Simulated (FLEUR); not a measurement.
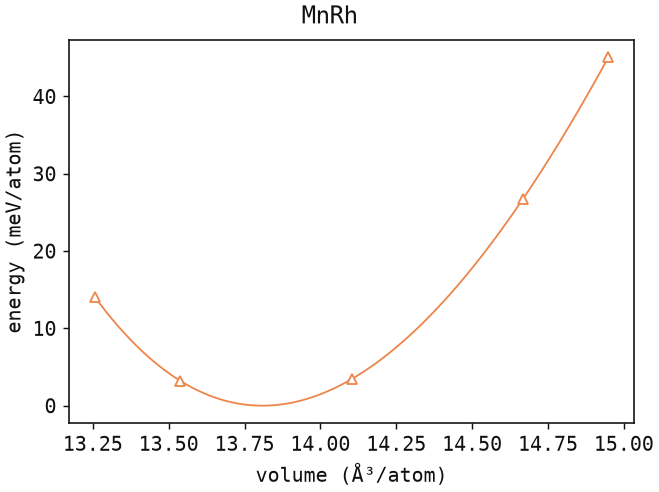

The picture above shows the energy against volume for MnRh, space group Pm-3m (No. 221).

Cell as given: a = 3.044 Å, b = 3.044 Å, c = 3.044 Å, α = 90.00°, β = 90.00°, γ = 90.00°; 2 atoms.

Method: all-electron LAPW DFT, collinear spins; energies at scaled volumes of the given cell, shape and fractions fixed, counted from the fit's minimum, third-order Birch-Murnaghan fit (FLEUR MaX-R8.1 (later development tree)). Level: r2SCAN, collinear spin.

```json
{"setting": "k mesh", "value": "9×9×9"}
{"setting": "occupations", "value": "Fermi–Dirac"}
{"setting": "smearing width", "value": "0.05 eV"}
{"setting": "potentials", "value": "all electron"}
{"setting": "program settings", "value": "basis FLAPW, kmax 4.76 1/bohr"}
```

Q: What equilibrium volume and bulk modulus follow from the curve?

A: A third-order Birch–Murnaghan fit gives V0 = 13.81 Å³/atom, B0 = 185 GPa and B′ = 6.1.
